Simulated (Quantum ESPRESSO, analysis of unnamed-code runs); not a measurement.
# Vibrations at H_O in HfSiO4 (I4_1/amd) from displaced atoms (Quantum ESPRESSO), part 2 of 2

Aim: the highest vibrational modes at H_O in HfSiO4 (I4_1/amd), charge 0, from forces under small displacements. Model: a cell of 48 host atoms with 1 O taken out and 1 H put in.

Quantum ESPRESSO 7.5; Quantum ESPRESSO plane-wave DFT, PBE, GBRV 1.5 PBE potentials; relaxation and finite-displacement force constants of a defect supercell.

So far: The structure; Relaxation.

## 3. Displaced atoms

Level of this step: Quantum ESPRESSO plane-wave DFT, PBE, GBRV 1.5 PBE potentials; single point of a defect supercell with one atom displaced (Quantum ESPRESSO).

Forces at +u and −u give one row of force constants by a central difference; the threshold is tighter, since small differences of forces are read.

4 atoms, the light atom and those nearest to it (Hf3, Hf7, Si12 and H23) are moved by ±0.015 Å along x, y and z, one at a time: 24 runs. The first:

File pw.in:

```
&CONTROL
  calculation = 'scf'
  prefix = 'pwscf'
  outdir = './tmp'
  pseudo_dir = './pseudo'
  tprnfor = .true.
  disk_io = 'low'
/
&SYSTEM
  ibrav = 0
  nat = 48
  ntyp = 4
  ecutwfc = 45
  ecutrho = 360
  nbnd = 166
  occupations = 'smearing'
  smearing = 'fd'
  degauss = 0.00073499
  nspin = 2
  starting_magnetization(1) = 0.0417
  starting_magnetization(2) = 0.125
  starting_magnetization(3) = 0.0833
  starting_magnetization(4) = 0.5
  tot_magnetization = 1
  nosym = .true.
/
&ELECTRONS
  conv_thr = 1d-09
  electron_maxstep = 100
  mixing_beta = 0.3
  startingpot = 'file'
  startingwfc = 'file'
/
ATOMIC_SPECIES
Hf   178.4900 hf_pbe_v1.uspp.F.UPF
Si    28.0850 si_pbe_v1.uspp.F.UPF
O     15.9990 o_pbe_v1.2.uspp.F.UPF
H      1.0080 h_pbe_v1.4.uspp.F.UPF
CELL_PARAMETERS angstrom
   0.0000000000    6.6353332703    6.0065271898
   6.6353332703    0.0000000000    6.0065271898
   6.6353332703    6.6353332703    0.0000000000
ATOMIC_POSITIONS crystal
Hf    -0.0035425531    0.0034383983    0.0030743823
Hf     0.2512423420    0.2527300764    0.2467721429
Hf     0.4926436418    0.4993084726    0.5068307590
[... 3 atom lines left out ...]
Hf     0.6203890902    0.1197279941    0.3790464373
[... 4 atom lines left out ...]
Si     0.8736640513    0.3883403960    0.1262688590
[... 10 atom lines left out ...]
H      0.6735340998    0.3623796593    0.3248533809
[... 4 atom lines left out ...]
O      0.8644017902    0.2013265639    0.1353430884
[... 5 atom lines left out ...]
O      0.4305723353    0.2478814493    0.5688731722
[... 13 atom lines left out ...]
O      0.9972035650    0.1875192070    0.4963957351
K_POINTS gamma
```

Command:

```sh
$ OMP_NUM_THREADS=1 mpirun -n 4 pw.x -in pw.in > pw.out
```

The program printed:

```text
[shortened: banners, details of potentials and solvers, and blank lines are left out]
[banner, memory and clock lines left out]
     gamma-point specific algorithms are used
     one sub-group per band group will be used
     bravais-lattice index     =            0
     lattice parameter (alat)  =      16.9134  a.u.
     unit-cell volume          =    3569.2381 (a.u.)^3
     number of atoms/cell      =           48
     number of atomic types    =            4
     number of electrons       =       315.00 (up: 158.00, down: 157.00)
     number of Kohn-Sham states=          166
     kinetic-energy cutoff     =      45.0000  Ry
     charge density cutoff     =     360.0000  Ry
     scf convergence threshold =      1.0E-09
     mixing beta               =       0.3000
     number of iterations used =            8  plain     mixing
     Exchange-correlation=  SLA  PW   PBX  PBC
                           (   1   4   3   4   0   0   0)
     crystal axes: (cart. coord. in units of alat)
[...]
total energy              =   -2357.15071191 Ry
     estimated scf accuracy    <       0.04460926 Ry
     total magnetization       =     1.00 Bohr mag/cell
[...]
iteration # 11     ecut=    45.00 Ry     beta= 0.30
[...]
k = 0.0000 0.0000 0.0000 (  9065 PWs)   bands (ev):
   -52.8803 -52.8350 -52.7509 -52.7505 -52.6952 -52.6738 -52.6725 -52.4672
[...]
k = 0.0000 0.0000 0.0000 (  9065 PWs)   bands (ev):
   -52.8772 -52.8082 -52.7475 -52.7469 -52.6954 -52.6650 -52.6635 -52.4075
[...]
the spin up/dw Fermi energies are    12.4474    9.8303 ev
!    total energy              =   -2357.15186072 Ry
     estimated scf accuracy    <          3.4E-10 Ry
[...]
total magnetization       =     1.00 Bohr mag/cell
     absolute magnetization    =     1.07 Bohr mag/cell
     convergence has been achieved in  11 iterations
     Forces acting on atoms (cartesian axes, Ry/au):
     atom    1 type  1   force =     0.00080313    0.00000150   -0.00010226
[...]
Total force =     0.011930     Total SCF correction =     0.000034
```

Force on H23 when it is itself moved (eV/Å):

| move | Fx | Fy | Fz |
| --- | --- | --- | --- |
| −x | 0.0934 | 0.0002 | -0.0051 |
| +x | -0.0819 | -0.0001 | 0.0101 |
| −y | 0.0058 | 0.0157 | 0.0026 |
| +y | 0.0055 | -0.0155 | 0.0031 |
| −z | -0.0017 | -0.0002 | 0.0327 |
| +z | 0.0136 | 0.0004 | -0.0247 |

## 4. The modes

The force constants among the moved atoms are symmetrised, corrected on the diagonal by the sum over all atoms, weighted by the masses and diagonalised.

Frequencies (cm⁻¹): 142, 159, 173, 179, 182, 185, 389, 515, 539, 601, 742, 1264.

The highest, neighbours within 1.3 cm⁻¹ together:

| mode (cm⁻¹) | modes | mostly on | share |
| --- | --- | --- | --- |
| 1264 | 1 | H23 | 1.00 |
| 742 | 1 | H23 | 0.81 |
| 601 | 1 | Si12 | 0.87 |
| 539 | 1 | H23 | 0.67 |
| 515 | 1 | Si12 | 0.68 |
| 389 | 1 | Si12 | 0.92 |
| 185 | 1 | Hf7 | 0.87 |
| 182 | 1 | 2 Hf atoms | 0.99 |

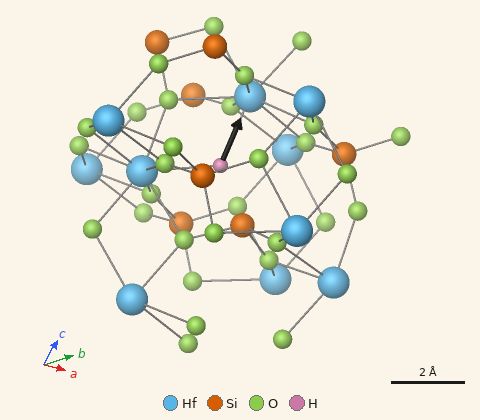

Displacements in the mode at 1264 cm⁻¹; arrows are exaggerated.

With one mass changed (modes that lie mostly on that atom and can be followed):

| atom | new mass (u) | mode (cm⁻¹) | with the new mass (cm⁻¹) | old over new |
| --- | --- | --- | --- | --- |
| H23 | 2.014 | 1264 | 895 | 1.412 |

## 5. Results

```yaml
atoms_displaced: 4
highest_modes: 1264, 742, 601, 539 cm⁻¹
highest_mode_lies_on: H23, share 1.00
```

The highest mode lies at 1264 cm⁻¹, with a share of 1.00 on H23. In the relaxed cell the nearest neighbours of H23 are Si12 at 1.78 Å, Hf3 at 2.12 Å and Hf7 at 2.17 Å. Whether the electrons beyond those of H⁺ bind to the hydrogen or fill the cell's lowest conduction state wasn't tested here. A mass of 2.01 u on H23 moves the 1264 cm⁻¹ mode to 895 cm⁻¹, a ratio of 1.412 against 1.414 for the atom alone on a fixed wall. The host's spectrum isn't part of this session; modes inside it are discrete here only because the other atoms are held. Limits: harmonic modes at zero temperature, one cell at the zone centre, and PBE's own bond lengths, which move frequencies by a few per cent; hydrogen in a bridge or a short hydrogen bond is strongly anharmonic, and modes on the outer displaced atoms depend on the cut.

[Logs are printed without paths, hosts, clocks, repeated set-up lines and the standing remarks that a program may print on its own settings, such as how far it seeks lower states.]

[Hosts, paths, dates, database ids (printed as entryN), source tags and the programs' standing remarks are cut or masked in the printed files.]
